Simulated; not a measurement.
# CuAu: single points about a listed cell

Aim: see how energy, forces, stress and gap of CuAu answer to further strains and shifts, swapped elements. Nothing is relaxed unless a step says so.

Method: DFT PBE, scalar-relativistic, plane waves, PAW.

## (1) The structure to begin with

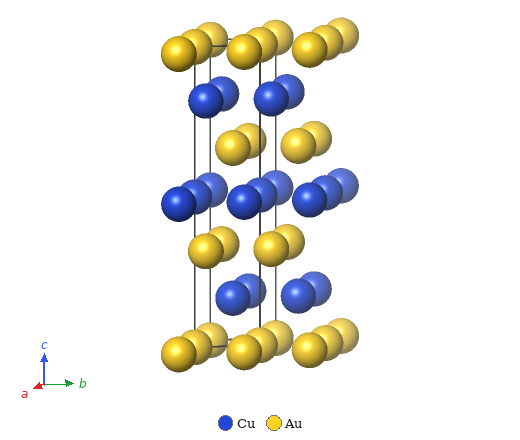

Start, viewed slightly off an axis; copper blue, gold amber. 2×2×1 cells are drawn. Atoms on the faces are drawn again on the opposite ones. The cell drawn here is the conventional one.

As a file:

```xyz
2
Lattice="1.4431 0.8331 4.2562 -1.4431 0.8331 4.2562 0.0000 -1.6663 4.2562" Properties=species:S:1:pos:R:3 pbc="T T T"
Cu    0.0000    0.0000    6.3843
Au    0.0000    0.0000    0.0000
```

The structure comes from the Materials Project (structure only).

## (2) A change within a subgroup

What differs from the listed cell: strain xx, yy, zz, yz, xz, xy = +4.2, +4.2, +1.2, +0.0, +0.0, +0.0 %; atoms moved by 0.10 Å root mean square, at most 0.10 Å.

input.yaml

```yaml
crystal:
  lattice:
    - [1.5030735822, 0.8677999373, 4.30549978]
    - [-1.5030735822, 0.8677999373, 4.30549978]
    - [0.0, -1.7355998746, 4.30549978]
  atoms:
    - { symbol: Cu, position: [0.492168234, 0.492168234, 0.492168234] }
    - { symbol: Au, position: [0.007831766, 0.007831766, 0.007831766] }
basis:
  ecutwfc: 420
kpoints:
  mp_grid: { grid: [18, 18, 18] }
hamiltonian:
  xc: pbe
scf:
  occupations: { method: gaussian, width: 0.1 }
output:
  forces: true
  stress: true
  eigenvalues: true
  write_density: true
  write_potential: true
  elf: true
  volumetric_format: npy
```

Run with:

```sh
$ dft run input.yaml --threads 1 --pin off --max-ram 1331MiB --backend cpu --events-out ev --progress --plain --runs-dir out
```

Output:

```text
Warning: RAYON_NUM_THREADS=1 ignored (pool sized by the plan → 1); use --threads N
basis.fft_grid_basis auto: the FFT boxes are laid along the combinations [[1, -1, 0], [0, 1, 0], [0, -1, 1]] of the cell's own vectors, 3.006, 4.642 and 3.006 Å long. The dense box has 24×32×24 points. Along the cell's own vectors, as sized, it would have 32×32×32, 1.78 times as many. Of the 6 symmetry operations that the crystal satisfies within crystal.symmetry.tolerance (time reversal apart; of a slab, those that keep its plane) the dense box along the cell's own vectors carries 6, and the one as laid loses 4 of those. basis.fft_grid_basis: typed keeps the cell's own vectors: state it where this run's energies or levels are differenced outside the engine with another run's, or held beside a run that keeps those vectors. Those combinations have planes normal to reciprocal vector 3, as the cell's own vectors have. Each planar average written beside output.write_density, output.write_potential has a row for each plane of the box: 24. The volumetric files lie along those combinations, not along the cell's own vectors: a cube or XSF file states them, and fields.json those of NumPy files.
Engine: dft, x86_64-unknown-linux-gnu
Pseudopotentials: kind: paw
Pseudopotential: Cu, paw, valence charge 19, recommended cutoff 420 eV (normal), Cu.paw
Pseudopotential: Au, paw, valence charge 19, recommended cutoff 420 eV (normal), Au.paw
Functional definition: PBE
  parameter kappa = 0.804
  parameter beta = 0.06672455060314922
  exchange = pbe_x(kappa = kappa, mu = beta*pi^2/3)
  correlation = pbe_c(beta = beta)
Crystal: 2 atoms, lattice volume = 33.696 Å³
Basis set: ecut = 420 eV, 651 PW (Γ), FFT grids on a1−a2, a2, −a2+a3, exchange–correlation on 48×64×48 points (8 copies of the dense FFT grid, shifted against one another)
Bands: 23, of which v1, the nominal top of the filled ones, is band 19 counted from 1 (18 counted from 0)
Symmetry: 6 space group operations
Space group: R3m (ITA 160), of the structure as read, at distance tolerance 3.2e-5 Å
k-points: 580 of 5832 (time reversal used)
Non-local potential: Cu, projectors of the file, l = 0: 3, l = 1: 2, l = 2: 3, l = 3: 1
Non-local potential: Au, projectors of the file, l = 0: 3, l = 1: 2, l = 2: 2, l = 3: 1
PAW form: soft (Blöchl's): semilocal exchange-correlation on the pseudo side does not see the compensation charge
PAW one-centre angular grid: Cu, 590 points (default); XC on 64 Gauss nodes
PAW one-centre angular grid: Au, 590 points (default); XC on 64 Gauss nodes
Initial density: superposition of atomic densities (neutral atoms: chi_scale 0, normalization atom), corrected by the library's trained network
Initial wavefunctions: pseudopotential atomic-orbital guess
Functional: x = pbe(κ = 0.804, μ = 0.2195149727645171), c = pbe(β = 0.06672455060314922)
SCF iter   1: F=—  HF=-19774.261489 eV  |F-HF|=—  |Δ(HF+E_count)|=         —  Δρ=3.88e-3  dr2=3.98e-3  ethr=1.77e-3  ⟨swp⟩=5.5  Hψ=50969  notcnv=0
preconditioner: auto → Kerker (q_TF=auto, 2.784 Å⁻¹)  [metal: Δε(μ)=0.015 eV  Ē_g=9.601 eV  σ=0.100 eV  W_gap=0.09  n_scr=14 (ndim 8)  ℏωp=30.0 eV  f_vac=0.000  D(μ)=0.70/eV (n_scr^D=2)]
SCF iter   2: F=—  HF=-19774.261664 eV  |F-HF|=—  |Δ(HF+E_count)|=   1.75e-4  Δρ=1.21e-3  dr2=4.92e-4  ethr=1.05e-5  ⟨swp⟩=2.0  Hψ=25850  notcnv=0
SCF iter   3: F=—  HF=-19774.261660 eV  |F-HF|=—  |Δ(HF+E_count)|=   4.68e-6  Δρ=7.01e-4  dr2=1.84e-4  ethr=1.29e-6  ⟨swp⟩=1.7  Hψ=16815  notcnv=0
SCF iter   4: F=—  HF=-19774.261654 eV  |F-HF|=—  |Δ(HF+E_count)|=   6.02e-6  Δρ=1.48e-4  dr2=7.20e-6  ethr=4.83e-7  ⟨swp⟩=1.7  Hψ=14841  notcnv=0
SCF iter   5: F=—  HF=-19774.261659 eV  |F-HF|=—  |Δ(HF+E_count)|=   5.71e-6  Δρ=4.94e-5  dr2=1.21e-6  ethr=1.90e-8  ⟨swp⟩=2.1  Hψ=19041  notcnv=0
SCF iter   6: F=—  HF=-19774.261659 eV  |F-HF|=—  |Δ(HF+E_count)|=   7.09e-8  Δρ=1.18e-5  dr2=1.12e-7  ethr=3.17e-9  ⟨swp⟩=2.0  Hψ=16503  notcnv=0
SCF iter   7: F=-19774.261659 eV  HF=-19774.261659 eV  |F-HF|=6.50e-9  |Δ(HF+E_count)|=   1.22e-8  Δρ=5.00e-6  dr2=1.26e-8  ethr=2.63e-10  ⟨swp⟩=7.3  Hψ=77344  notcnv=0
the search or the solves at the SCF's close seem to have found levels that the self-consistency loop had missed (the run counts 1). By its estimate they hold under 1e-12 electrons; where the run keeps them, the occupations were computed again with them
SCF 1 converged in 7 iterations: F = -19774.261659 eV  dr2 = 1.26e-8
SCF converged after 7 iterations
Free energy (F): -19774.261659 eV
Harris-Foulkes:  -19774.261659 eV  (|F-HF|=6.50e-9)
Internal energy: -19774.258134 eV  (E = F + TS)
E sigma→0 (E₀):  -19774.259897 eV
Entropy (-TS):   -0.003526 eV (-1.763 meV/atom)
Fermi energy:    15.635771 eV
--- Per-component energies (eV) ---
  E_band       = -669.065226
  E_kinetic    = 901.863250
  E_local      = -6458.422030  (includes V_loc(G=0)·N_el)
  E_nonlocal   = 470.066279
  E_hartree    = 2814.587277
  E_xc         = -315.270683
  E_vxc        = -387.665577  (∫ρ·V_xc dr)
  E_paw        = -11375.214762  (= ΣΔE_a)
  E_vpaw       = -824.086253  (= ΣTr[D̂ρ^β])
  E_aug_tail   = 0.001669  (compensation charges beyond the density's cutoff)
  E_ewald      = -5811.869134
  E_smearing   = -0.003526  (= −TS)
  E_closure    = 0.000000  (closes the sum)
  Σ components = -19774.261659   (vs F -19774.261659, Δ=0.00e0)
--- Forces (eV/Å), atoms counted from 1 ---
  atom   1  Cu     0.00000000    -0.00000000     1.01300064
  atom   2  Au     0.00000000     0.00000000    -1.01299973
  max |Σ_I F_I| component: 9.06e-7 eV/Å
--- Stress (GPa, compression-positive) ---
       -7.791681       0.000000      -0.000000
       -0.000000      -7.791681       0.000000
       -0.000000       0.000000      -5.375390
  P = ⅓ Tr σ = -6.9863 GPa (-69.863 kbar)
--- Band table (eV; the first three rows and the last of 580) ---
  k-point 0: bands = ["-96.3583", "-89.7519", "-53.7634", "-53.7341", "-53.7341", "-41.2256", "-41.1200", "-41.1200", "7.0282", "9.9097", "11.2748", "11.2748", "12.0307", "12.0307", "13.3119", "13.7118", "13.7118", "14.2730", "14.2730", "16.2226", "20.0325", "29.8856", "30.3725"]
  k-point 1: bands = ["-96.3583", "-89.7518", "-53.7633", "-53.7345", "-53.7342", "-41.2253", "-41.1231", "-41.1208", "7.1139", "9.9562", "11.2455", "11.3221", "11.9751", "12.0344", "13.3233", "13.6980", "13.7197", "14.1297", "14.2601", "16.4545", "20.0851", "29.6146", "30.0403"]
  k-point 2: bands = ["-96.3582", "-89.7515", "-53.7632", "-53.7354", "-53.7345", "-41.2243", "-41.1320", "-41.1231", "7.3671", "10.0885", "11.1683", "11.4587", "11.8188", "12.0472", "13.3510", "13.6608", "13.7433", "13.8487", "14.2232", "16.9827", "20.2612", "28.1110", "29.8596"]
  k-point 579: bands = ["-96.3582", "-89.7519", "-53.7632", "-53.7341", "-53.7341", "-41.2263", "-41.1200", "-41.1200", "8.2618", "10.2010", "11.4136", "11.4136", "11.4930", "12.4116", "12.4116", "13.3401", "13.4967", "13.4967", "13.7790", "13.7790", "27.5669", "30.2416", "30.5132"]
```

Wall time 88 s (1 thread of an x86-64 CPU, shared host); peak memory 0.69 GiB.

Axes a, b and c in the maps are those of this run's conventional cell (a, b, c = 3.006, 3.006, 12.916 Å).

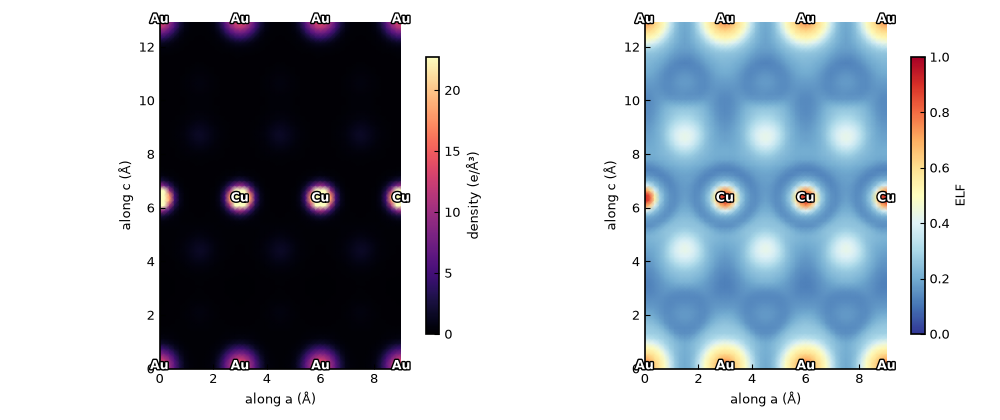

Density (left) and ELF (right) in a lattice plane of the grid's cell (edges 3.01 and 12.92 Å, at 0.000 of the third edge), which holds Cu and Au. Only atoms in the plane are labelled; the density scale stops at 22.72 e/Å³. Both are smooth fields of the valence electrons: close to the nuclei they are not physical.

## (3) Substitution of an element, cell strained: Cu → Ni, first probe

Against the listed cell: Ni takes all sites of Cu, and lengths are scaled by 0.982 as a first guess of the size; strain xx, yy, zz, yz, xz, xy = -3.3, -3.3, -3.3, +0.0, +0.0, +0.0 %.

input.yaml

```yaml
crystal:
  lattice:
    - [1.3705989821, 0.7913156912, 4.0424625827]
    - [-1.3705989821, 0.7913156912, 4.0424625827]
    - [0.0, -1.5826313825, 4.0424625827]
  atoms:
    - { symbol: Ni, position: [0.5, 0.5, 0.5], spin: 2.0 }
    - { symbol: Au, position: [0.0, 0.0, 0.0] }
basis:
  ecutwfc: 420
kpoints:
  mp_grid: { grid: [9, 9, 9] }
hamiltonian:
  xc: pbe
scf:
  occupations: { method: gaussian, width: 0.1 }
  lower_state_search: "off"
output:
  forces: true
  stress: true
  eigenvalues: true
  populations: true
magnetization:
  spin_polarized: true
```

Run with:

```sh
$ dft run input.yaml --threads 1 --pin off --max-ram 1331MiB --backend cpu --events-out ev --progress --plain --runs-dir out
```

Output (excerpt; [...] marks lines left out):

```text
Warning: RAYON_NUM_THREADS=1 ignored (pool sized by the plan → 1); use --threads N
[...]
Pseudopotentials: kind: paw
Pseudopotential: Ni, paw, valence charge 18, recommended cutoff 420 eV (normal), Ni.paw
Pseudopotential: Au, paw, valence charge 19, recommended cutoff 420 eV (normal), Au.paw
Functional definition: PBE
[...]
Crystal: 2 atoms, lattice volume = 26.306 Å³
Basis set: ecut = 420 eV, 529 PW (Γ), FFT grids on a1−a3, a2−a3, a3, exchange–correlation on 40×40×60 points (8 copies of the dense FFT grid, shifted against one another)
Bands: 24, of which v1, the nominal top of the filled ones, is band 19 counted from 1 (18 counted from 0)
Symmetry: 12 space group operations
Space group: R-3m (ITA 166), of the structure as read, at distance tolerance 3.0e-5 Å
Magnetic group: BNS 166.97 (UNI 1327), of the structure as read, at distance tolerance 3.0e-5 Å
k-points: 85 of 729
[...]
Absolute magnetization: 0.5246 μB (∫|ρ↑−ρ↓|, with the PAW one-centre terms)
Spin contamination: 0.0083 ħ² per cell (⟨S²⟩ above its minimum at these occupations)
Per-site moments (μB) at R_I (Å): [(0.46978864840371637, 1.058936432104173), (0.014311125963545841, 1.058936432104173)]
Free energy (F): -18988.486359 eV
[...]
E sigma→0 (E₀):  -18988.479602 eV
Entropy (-TS):   -0.013516 eV (-6.758 meV/atom)
Fermi energy:    21.194968 eV
[...]
--- Forces (eV/Å), atoms counted from 1 ---
  atom   1  Ni     0.00000000     0.00000000     0.00000000
  atom   2  Au    -0.00000000     0.00000000    -0.00000000
[...]
--- Stress (GPa, compression-positive) ---
       22.006180      -0.000000       0.000000
       -0.000000      22.006180      -0.000000
        0.000000      -0.000000      28.414587
  P = ⅓ Tr σ = 24.1423 GPa (241.423 kbar)
--- Band table (eV; the first three rows and the last of 170) ---
[... band rows left out ...]
[...]
--- Löwdin populations: 2 sites ---
  site symbol       q [e]    m [muB]
     0     Ni     17.8265     0.4549
     1     Au     18.7618     0.0259
  spilling = 0.011126 (of n_electrons = 37.000000)
```

Wall time 22 s (1 thread of an x86-64 CPU, shared host); peak memory 0.38 GiB.

Per atom:

```
atom  moment in the atom's sphere (μB)  Löwdin electrons
 Ni1                              0.47             17.83
 Au2                              0.01             18.76
```

The Löwdin counts miss 0.41 of the 37 electrons, which the atomic orbitals do not span, so they are no charges.

[end of part 1 of 2]
